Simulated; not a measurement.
# BP (F-43m):H_i (+1), local modes and isotope shifts

Aim: the vibrational modes that H_i brings to BP (F-43m) at charge +1. Model: a cell of 54 host atoms with 1 H put in, relaxed beforehand.

Program: an electronic-structure code. Level of theory: plane-wave PAW DFT, PBE; finite-displacement force constants among the atoms nearest to a defect, the others at rest; PAW set soft_1. Results are calculated unless marked as measured.

### 1. Starting point

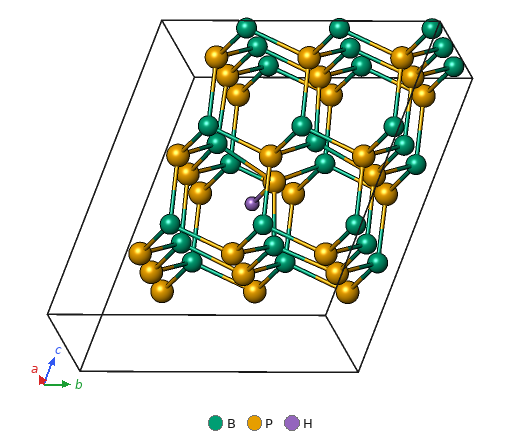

The starting structure, seen from a free direction (boron teal, phosphorus orange, hydrogen purple).

The cell holds 55 atoms: 27 B, 27 P and 1 H. Its edges and angles: a = 9.648 Å, b = 9.648 Å, c = 9.648 Å, α = 60.0°, β = 60.0°, γ = 60.0°. It derives from BP (space group F-43m). Nearest the centre at fractional (0.189, 0.523, 0.523): H55 at 0.51 Å, P10 at 0.95 Å, B33 at 2.09 Å, B17 at 2.09 Å, B29 at 2.09 Å, P8 at 2.24 Å, P46 at 2.24 Å, P4 at 2.24 Å. The cell carries charge +1.

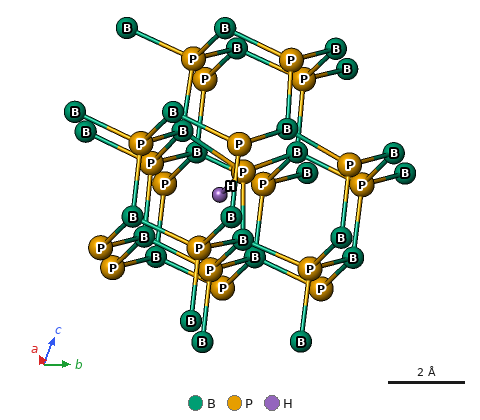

The atoms within 5 Å of the centre.

The cell's shortest repeat is 9.6 Å.

### 2. Vibrational modes, charge +1

Forces under small displacements give the force constants. A mode that lives on the defect needs only the atoms around it, at up to six displacements each.

The 5 atoms nearest to the defect's light atom are displaced in turn, the others stay at rest.

phon.qp1/input.yaml

```yaml
crystal:
  lattice:
    - [0.0, 6.82214757, 6.82214757]
    - [6.82214757, 0.0, 6.82214757]
    - [6.82214757, 6.82214757, 0.0]
  atoms:
    - { symbol: B, position: [0.00105384674, 0.00040221696, 0.00124175505] }
    - { symbol: P, position: [0.2508372135, 0.25068449155, 0.25152513344] }
    - { symbol: B, position: [0.00086312344, 0.00094142458, 0.33428842558] }
    - { symbol: P, position: [0.25160591177, 0.24499714972, 0.58502971358] }
    - { symbol: B, position: [0.00034408059, 0.00099147366, 0.6688024807] }
    - { symbol: P, position: [0.25031816387, 0.24932604026, 0.91978856397] }
    - { symbol: B, position: [0.0008638054, 0.3334542821, 0.00177443554] }
    - { symbol: P, position: [0.25161269409, 0.58419627341, 0.2458364399] }
    - { symbol: B, position: [0.0013556753, 0.33394353041, 0.33478071035] }
    - { symbol: P, position: [0.2297188797, 0.56230438744, 0.56314317316] }
    - { symbol: B, position: [0.0012467197, 0.33384811432, 0.66917095954] }
    - { symbol: P, position: [0.24954141797, 0.5821222047, 0.91662989608] }
    - { symbol: B, position: [0.00034551481, 0.6679667791, 0.00182689547] }
    - { symbol: P, position: [0.25031552095, 0.91895180095, 0.25016516393] }
    - { symbol: B, position: [0.00125537531, 0.66832774371, 0.334683877] }
    - { symbol: P, position: [0.2495406913, 0.9157855881, 0.58296518363] }
    - { symbol: B, position: [-0.00799593184, 0.67138811763, 0.67222223709] }
    - { symbol: P, position: [0.25052547003, 0.91643197374, 0.91727462123] }
    - { symbol: B, position: [0.33494460047, 0.00055651378, 0.00139257029] }
    - { symbol: P, position: [0.58491594878, 0.24972756425, 0.25056659165] }
    - { symbol: B, position: [0.33537669893, 0.00098917823, 0.33376938043] }
    - { symbol: P, position: [0.58636269577, 0.24932746577, 0.58374295585] }
    - { symbol: B, position: [0.3359815081, -0.00237615829, 0.66940822018] }
    - { symbol: P, position: [0.58450866537, 0.24999748821, 0.91793223309] }
    - { symbol: B, position: [0.33537917024, 0.33293243438, 0.00182610468] }
    - { symbol: P, position: [0.58636447382, 0.5829048736, 0.25016615697] }
    - { symbol: B, position: [0.33574661054, 0.3338461004, 0.33467128397] }
    - { symbol: P, position: [0.58320299142, 0.58212198506, 0.5829652469] }
    - { symbol: B, position: [0.3387921686, 0.32459402548, 0.67221717152] }
    - { symbol: P, position: [0.58385064712, 0.58310771307, 0.9172716063] }
    - { symbol: B, position: [0.33598326282, 0.66857222317, -0.00154299329] }
    - { symbol: P, position: [0.5845068932, 0.91709129461, 0.25084035057] }
    - { symbol: B, position: [0.33879522089, 0.67138590021, 0.32542865354] }
    - { symbol: P, position: [0.58385054278, 0.91643209592, 0.58394921255] }
    - { symbol: B, position: [0.34492751307, 0.6775173556, 0.67835616062] }
    - { symbol: P, position: [0.58443712183, 0.91702150583, 0.91786258955] }
    - { symbol: B, position: [0.6680052607, 0.00059149349, 0.00142949064] }
    - { symbol: P, position: [0.91773266223, 0.25031849317, 0.251155911] }
    - { symbol: B, position: [0.66781745473, 0.00040037421, 0.33447977361] }
    - { symbol: P, position: [0.91810219213, 0.25068675381, 0.58426199035] }
    - { symbol: B, position: [0.66796565924, 0.00055663338, 0.66837021449] }
    - { symbol: P, position: [0.9171453492, 0.24972717507, 0.91833845886] }
    - { symbol: B, position: [0.667814259, 0.33364383252, 0.0012373998] }
    - { symbol: P, position: [0.9181043362, 0.58342027784, 0.2515290756] }
    - { symbol: B, position: [0.66834947101, 0.33345423406, 0.33428880666] }
    - { symbol: P, position: [0.91241058087, 0.5841978081, 0.58503887932] }
    - { symbol: B, position: [0.66840129808, 0.33293340387, 0.66880433141] }
    - { symbol: P, position: [0.91674025172, 0.58290450341, 0.91979133937] }
    - { symbol: B, position: [0.6679648775, 0.66753365465, 0.00139092801] }
    - { symbol: P, position: [0.91714842729, 0.91749290988, 0.25057106262] }
    - { symbol: B, position: [0.66840074891, 0.6679664885, 0.33377132431] }
    - { symbol: P, position: [0.9167403537, 0.91895395496, 0.58374159326] }
    - { symbol: B, position: [0.66503224893, 0.6685713469, 0.66940712911] }
    - { symbol: P, position: [0.91741541292, 0.91709201838, 0.91793210587] }
    - { symbol: H, position: [0.16796829676, 0.5005543201, 0.5013916559] }
  host:
    repeats: [3, 3, 3]
    atoms:
      - { symbol: B, position: [0.0, 0.0, 0.0] }
      - { symbol: P, position: [0.75, 0.75, 0.75] }
total_charge: 1
basis:
  ecutwfc: 420
  xc_grid: 2
hamiltonian:
  xc: pbe
  pseudopotentials: { kind: paw, paw: { folder: soft_1 } }
kpoints:
  mp_grid: { grid: [1, 1, 1] }
scf:
  occupations: { method: fermi_dirac, width: 0.01 }
  max_iter: 80
output: {}
checkpoint:
  read: "../qp1.relax_smeared.run"
  write: "../phon.qp1.run"
  compress: false
  write_wavefunctions: false
  write_every: 100000
phonons:
  supercell: [1, 1, 1]
  displaced_sites: [3, 7, 9, 45, 54]
```

The run is started by

```
dft run input.yaml --threads 4 --pin off --max-ram 7536MiB --backend cpu --events-out ev --progress --plain --runs-dir out
```

Numbers of over 12 decimals in the logs are rounded to 6 here.

The program printed:

```text
[... repeated set-up lines and file paths are left out, and long positions are rounded to six places ...]
Warning: the atoms were moved onto the symmetric positions of the space group found under crystal.symmetry.tolerance 1.0e-5 (fractional; [...]
Warning: at least one further symmetry operation maps every atom of the structure, as the run holds it, onto an atom to within 1.93e-5 (fractional), and is not used: to satisfy it, and what else the atoms miss by up to 2.00e-5, twice [...]
Warning: checkpoint.read: the run can stay near the saved state's solution: 16 site(s) moved relative to the saved geometry (max |Δs| = 1.980e-6 fractional); [...]
Engine: dft, aarch64-unknown-linux-gnu
Pseudopotentials: kind: paw
Pseudopotential: B, paw, valence charge 3, recommended cutoff 420 eV (normal), soft_1/B.paw
Pseudopotential: P, paw, valence charge 5, recommended cutoff 420 eV (normal), soft_1/P.paw
Pseudopotential: H, paw, valence charge 1, recommended cutoff 420 eV (normal), soft_1/H.paw
Functional definition: PBE
  parameter kappa = 0.804
  parameter beta = 0.066725
  exchange = pbe_x(kappa = kappa, mu = beta*pi^2/3)
  correlation = pbe_c(beta = beta)
Crystal: 55 atoms, lattice volume = 635.029 Å³
Basis set: ecut = 420 eV, 12339 PW (Γ), exchange–correlation on 144×144×144 points (8 copies of the dense FFT grid, shifted against one another)
Bands: 163, of which v1, the nominal top of the filled ones, is band 108 counted from 1 (107 counted from 0)
Symmetry: 2 space group operations
k-points: 1
Non-local potential: B, projectors of the file, l = 0: 2, l = 1: 2, l = 2: 1
Non-local potential: P, projectors of the file, l = 0: 2, l = 1: 2, l = 2: 1
Non-local potential: H, projectors of the file, l = 0: 2, l = 1: 1
PAW form: soft (Blöchl's): semilocal exchange-correlation on the pseudo side does not see the compensation charge
PAW one-centre angular grid: B, 110 points (default); XC on 64 Gauss nodes
PAW one-centre angular grid: P, 110 points (default); XC on 64 Gauss nodes
PAW one-centre angular grid: H, 110 points (default); XC on 64 Gauss nodes
Initial density: read from a saved state, or passed on in memory by an earlier SCF of this step, an earlier step, the calling program or the single point that the run made first, carried with its atoms to this geometry
Initial wavefunctions: pseudopotential atomic-orbital guess
Functional: x = pbe(κ = 0.804, μ = 0.219515), c = pbe(β = 0.066725)
iter 1 solved again at ethr=1.91e-7 eV; its pass at ethr=3.10e-3 eV (dr2=4.12e-4 eV) is discarded
SCF iter   1: F=—  HF=-24642.818943 eV  |F-HF|=—  |Δ(HF+E_count)|=         —  Δρ=2.46e-6  dr2=3.48e-8  ethr=1.91e-7  ⟨swp⟩=8.0  Hψ=1393  notcnv=0
eigensolver tolerance schedule: the retry pair's looser diagonalisation over-reported the residual by 11843.57 of it (diagonalisation noise at 2.68 of the residual, at the tolerance the schedule requests for it); [...]
preconditioner: auto → Resta (q_TF=auto, 2.279 Å⁻¹)  ε∞=5.5  [insulator: Δε(μ)=0.861 eV  Ē_g=10.173 eV  σ=0.010 eV  W_gap=1.00  n_scr=136 (ndim 8)  ℏωp=21.7 eV  f_vac=0.000  D(μ)=0.00/eV (n_scr^D=0)  ε∞_Penn≈5.5]
SCF iter   2: F=—  HF=-24642.819310 eV  |F-HF|=—  |Δ(HF+E_count)|=   3.67e-4  Δρ=1.50e-6  dr2=1.54e-8  ethr=1.61e-11  ⟨swp⟩=4.0  Hψ=422  notcnv=0
SCF iter   3: F=—  HF=-24642.819310 eV  |F-HF|=—  |Δ(HF+E_count)|=   1.93e-9  Δρ=9.15e-7  dr2=4.90e-9  ethr=7.14e-12  ⟨swp⟩=1.0  Hψ=163  notcnv=0
SCF iter   4: F=—  HF=-24642.819310 eV  |F-HF|=—  |Δ(HF+E_count)|=  2.18e-10  Δρ=2.21e-7  dr2=3.61e-10  ethr=2.27e-12  ⟨swp⟩=2.0  Hψ=244  notcnv=0
SCF iter   5: F=—  HF=-24642.819310 eV  |F-HF|=—  |Δ(HF+E_count)|=  3.64e-11  Δρ=1.60e-7  dr2=1.88e-10  ethr=1.00e-12  ⟨swp⟩=1.0  Hψ=163  notcnv=0
SCF iter   6: F=-24642.819310 eV  HF=-24642.819310 eV  |F-HF|=2.55e-11  |Δ(HF+E_count)|=  4.00e-11  Δρ=7.37e-8  dr2=3.75e-11  ethr=1.00e-12  ⟨swp⟩=12.0  Hψ=737  notcnv=0
[...]
SCF 7 converged in 4 iterations: F = -24642.819246 eV  dr2 = 2.06e-12
[...]
SCF 8 converged in 8 iterations: F = -24642.819236 eV  dr2 = 5.22e-13
[...]
SCF 9 converged in 4 iterations: F = -24642.819248 eV  dr2 = 2.12e-12
[...]
SCF 10 converged in 8 iterations: F = -24642.819246 eV  dr2 = 3.48e-13
[...]
SCF 11 converged in 4 iterations: F = -24642.819243 eV  dr2 = 1.63e-12
[...]
SCF 12 converged in 8 iterations: F = -24642.819245 eV  dr2 = 3.68e-13
[...]
SCF 13 converged in 4 iterations: F = -24642.819244 eV  dr2 = 1.32e-12
[...]
SCF 14 converged in 8 iterations: F = -24642.819244 eV  dr2 = 3.40e-13
[...]
SCF 15 converged in 5 iterations: F = -24642.819245 eV  dr2 = 2.71e-13
[...]
SCF 16 converged in 8 iterations: F = -24642.819243 eV  dr2 = 3.45e-13
[...]
SCF 17 converged in 4 iterations: F = -24642.819246 eV  dr2 = 2.22e-12
[...]
SCF 18 converged in 8 iterations: F = -24642.819245 eV  dr2 = 3.91e-13
[...]
SCF 19 converged in 4 iterations: F = -24642.819245 eV  dr2 = 1.32e-12
SCF converged after 6 iterations
Free energy (F): -24642.819310 eV
Harris-Foulkes:  -24642.819310 eV  (|F-HF|=2.55e-11)
Internal energy: -24642.819310 eV  (E = F + TS)
E sigma→0 (E₀):  -24642.819310 eV
Fermi energy:    9.581815 eV
--- Per-component energies (eV) ---
  E_band       = 607.526824
  E_kinetic    = 3304.882021
  E_local      = -1744.207778  (includes V_loc(G=0)·N_el)
  E_nonlocal   = 1063.621990
  E_hartree    = 496.152425
  E_xc         = -2887.289801
  E_vxc        = -2732.883457  (∫ρ·V_xc dr)
  E_paw        = -17180.222038  (= ΣΔE_a)
  E_vpaw       = -276.190016  (= ΣTr[D̂ρ^β])
  E_aug_tail   = -0.000882  (compensation charges beyond the density's cutoff)
  E_ewald      = -7695.755247
  E_smearing   = -0.000000  (= −TS)
  E_closure    = 0.000000  (closes the sum)
  E_deformation_potential = 16.169899  (in the stress; not in F)
  Σ components = -24642.819310   (vs F -24642.819310, Δ=0.00e0)
--- Forces (eV/Å), atoms counted from 1 ---
  atom   1  B      0.00014919     0.00017967    -0.00027450
  atom   2  P      0.00054006     0.00037029     0.00122360
  [... 1 atom left out ...]
  atom   4  P      0.00056242     0.00020338     0.00056242
  [... 3 atoms left out ...]
  atom   8  P     -0.00011541    -0.00064656    -0.00000040
  [... 1 atom left out ...]
  atom  10  P     -0.00155486    -0.00231778    -0.00155486
  [... 4 atoms left out ...]
  atom  15  B     -0.00009856    -0.00009741    -0.00009856
  [... 1 atom left out ...]
  atom  17  B     -0.00064869     0.00138868     0.00087498
  [... 9 atoms left out ...]
  atom  27  B     -0.00039072     0.00056620    -0.00102589
  [... 1 atom left out ...]
  atom  29  B      0.00084946     0.00046825     0.00084946
  [... 3 atoms left out ...]
  atom  33  B      0.00087498     0.00138868    -0.00064869
  [... 12 atoms left out ...]
  atom  46  P     -0.00000040    -0.00064656    -0.00011541
  [... 8 atoms left out ...]
  atom  55  H      0.00103496     0.00085268     0.00103496
  max |Σ_I F_I| component: 1.05e-6 eV/Å
--- Band table (eV) ---
  k-point 0: bands = ["-6.2742", "-4.9752", "-4.3316", "-4.3061", [... 155 left out ...] "15.5445", "16.5407", "17.1110", "17.2420"]
--- Phonons: 18 displaced members + reference (amplitude 0.0025 Å, Σ member SCF iterations 107) ---
  symmetry images taken by strict's conditions (phonons.symmetry_images: auto; settled by no image being taken that strict refuses)
  force constants formed among 5 of 55 sites (P 3, P 7, P 9, P 45, H 54); the other 50 at rest. The modes move the named sites alone.
  the frequencies, the zero-point energy and the sums are of the block with the acoustic sum rule laid on its rows. Row sums over every site: 1.4e-4 eV/Å² at the most
  transpose residual: 5.0e-5 eV/Å²
  largest component of a force at the reference: 2.3e-3 eV/Å on a named site, 1.4e-3 eV/Å on a site at rest
  frequencies among the named sites at Γ of the cell (cm⁻¹): 256.88 406.44 406.44 416.35 419.02 419.03 423.13 446.29 446.30 465.20 465.22 471.81 1139.86 1139.87 1965.51
  unstable modes among the named sites: 0
  frequencies as built, with no sum rule (cm⁻¹): 256.88 406.44 406.45 416.35 419.02 419.03 423.13 446.29 446.30 465.20 465.23 471.82 1139.86 1139.88 1965.52
  zero-point energy: 0.575744 eV/cell   skipped modes (ω ≤ 0): 0
  not written: the harmonic force-constant file, the file of eigenvectors (these modes' are written with the force constants), the density of states and the dispersion, which are of every site
```

Elapsed: 36 s, on 4 threads of Arm Neoverse V2, shared host; peak memory 0.74 GiB.

In the SCF lines HF is the Harris–Foulkes energy and dr2 the Hartree energy of the density residual, in eV; the loop may stop once dr2 is under the threshold and the program's other checks hold. Hψ counts applications of the Hamiltonian.

Frequencies (cm⁻¹): 257, 406, 406, 416, 419, 419, 423, 446, 446, 465, 465, 472, 1140, 1140, 1966.

The highest modes, neighbours within 0.3 cm⁻¹ together, with the atoms that hold the largest share of the mass-weighted motion:

```csv
mode (cm⁻¹),modes,mostly on,share
1966,1,H55,0.98
1140,2,H55,0.99
472,1,4 P atoms,1.00
465,2,P10,0.88
446,2,3 P atoms,1.00
423,1,3 P atoms,1.00
419,2,4 P atoms,1.00
416,1,3 P atoms,0.99
```

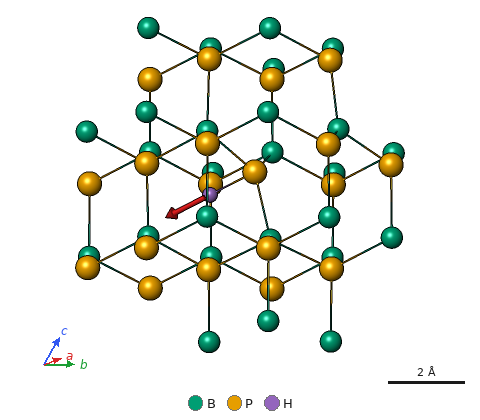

Displacements in the mode at 1966 cm⁻¹; arrows are exaggerated.

The same force constants with one atom's mass changed (harmonic; one of equivalent atoms and modes; a selection: the three modes with most weight on each atom were tried, and rows pass where the shift fits the atom's share). 0.113 u is the muon, whose zero-point motion makes the harmonic value poor.

| atom | mass (u) | new mass (u) | mode (cm⁻¹) | with the new mass (cm⁻¹) | old over new |
| --- | --- | --- | --- | --- | --- |
| H55 | 1.008 | 0.113 | 1966 | 5806 | 0.339 |
| H55 | 1.008 | 0.113 | 1140 | 3392 | 0.336 |
| H55 | 1.008 | 2.014 | 1966 | 1405 | 1.399 |
| H55 | 1.008 | 2.014 | 1140 | 809 | 1.409 |
| H55 | 1.008 | 3.016 | 1966 | 1161 | 1.693 |
| H55 | 1.008 | 3.016 | 1140 | 664 | 1.717 |

### 3. Results

| Property | Result |
| --- | --- |
| atoms displaced | 5 |
| highest modes | 1966, 1140 (2 modes), 472, 465 (2 modes) cm⁻¹ |
| highest mode lies on | H55, share 0.98 |

The highest mode among the displaced atoms lies at 1966 cm⁻¹, with a share of 0.98 on H55. More than 3 % above the host's highest zone-centre mode (804 cm⁻¹, from a linear-response run of the host's unit cell, which may be at another functional or a lower cutoff, so it is good to some per cent) lie 1966 cm⁻¹ (H55), 1140 cm⁻¹ (2 modes, H55). A mode above the host's spectrum can't spread into the crystal, and holding atoms can only lower the highest mode, so that one is local unless the host has higher modes off the zone centre. In the relaxed cell the nearest neighbours of H55 are P10 at 1.46 Å, P8 at 2.01 Å and P4 at 2.01 Å. Deuterium moves the 1966 cm⁻¹ mode to 1405 cm⁻¹, a ratio of 1.399 against √2 = 1.414 for a hydrogen on a fixed wall. These values are harmonic: anharmonicity lowers a free stretch of hydrogen by some per cent, and for hydrogen in a short hydrogen bond or a bridge it is much larger. Limits: harmonic modes at zero temperature, the far atoms held, one cell of 55 atoms sampled at the zone centre, and PBE's own bond lengths, which move frequencies by a few per cent.

[Logs are printed without paths, hosts, clocks, repeated set-up lines and the standing remarks that a program may print on its own settings, such as how far it seeks lower states.]

[Hosts, paths, dates, database ids (printed as entryN), source tags and the programs' standing remarks are cut or masked in the printed files.]

[For some hosts the program warned that the k-mesh of the response run may be too coarse for force constants and the static dielectric constant; such warnings are not shown here.]
